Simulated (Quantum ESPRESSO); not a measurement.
The Al K edge of atom 1 in Al2O3 (Corundum, R-3c), with 3 O at 1.85 Å and 3 O at 1.97 Å (distorted octahedral, site symmetry 3), was computed in 3 ways: excited-electron core hole (neutral cell), full core hole (charged cell) and no core hole. Program and functional: Quantum ESPRESSO XSpectra, PBE, Lorentzian half width 0.4 eV; cells of 10 atoms.

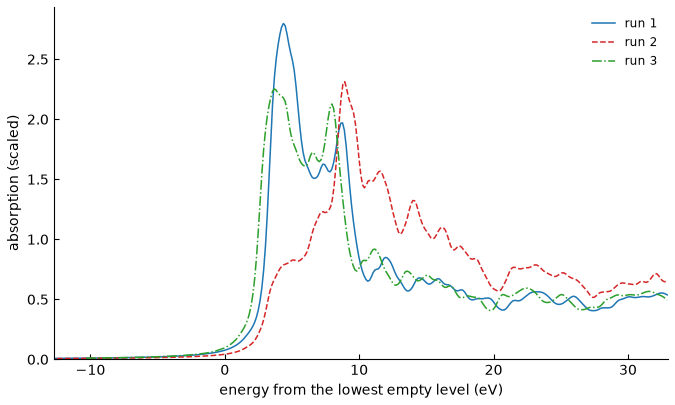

Each run is counted from its own lowest empty level or Fermi level and scaled to a mean of 1 over its first 20 eV. (XSpectra's own axis starts at xe0, in the gap; it has been shifted.)

**Question.** Which run is which?

Run 1: full core hole (charged cell) (area from −2 to 6 eV 7.5, main maxima 4.4 eV (2.80), 7.3 eV (1.63), 8.8 eV (1.97) and 12.0 eV (0.85)). Run 2: no core hole (area from −2 to 6 eV 2.7, main maxima 8.9 eV (2.31), 11.6 eV (1.57), 14.0 eV (1.32) and 16.1 eV (1.10)). Run 3: excited-electron core hole (neutral cell) (area from −2 to 6 eV 7.6, main maxima 3.7 eV (2.25), 6.5 eV (1.72), 8.0 eV (2.13) and 11.2 eV (0.92)). With each curve scaled to its own mean, the area from −2 to 6 eV with the hole is 7.5 against 2.7, and the centre of weight from −1 to 20 eV moves by -2.4 eV: the hole pulls the absorber's empty states down.

Measured cost of this study's runs, whether or not they are used above (PBE, Al2O3, 10 atoms, cutoff 47 Ry), all on 8 MPI ranks of Arm Neoverse V2, shared host:

| program | run | k-mesh | core hole | wall time |
| --- | --- | --- | --- | --- |
| Quantum ESPRESSO's pw.x | SCF | 7×7×7 | – | 47 s |
| Quantum ESPRESSO's xspectra.x | absorption spectrum | 6×6×6 | – | 76 s |
| Quantum ESPRESSO's pw.x | SCF | 5×5×5 | FCH | 12 s |
| Quantum ESPRESSO's xspectra.x | absorption spectrum | 7×7×7 | FCH | 100 s |
| Quantum ESPRESSO's pw.x | SCF | 5×5×5 | XCH | 15 s |
| Quantum ESPRESSO's xspectra.x | absorption spectrum | 7×7×7 | XCH | 1.7 min |

Each time is that of one step. Some steps read the files of earlier runs, which need not all be listed here.

[Hosts, paths, dates, database ids (printed as entryN), source tags and the programs' standing remarks are cut or masked in the printed files.]

[Lists of maxima count a maximum above −3 eV only where it reaches 4 % of the highest in the window and stands out from its surroundings by 2 % of it (1.5 % where it reaches 55 %); shoulders and weaker maxima are passed over, and of the rest the first, up to two pre-edge ones and the few strongest are named.]

[This study's Quantum ESPRESSO runs used version 7.5.]
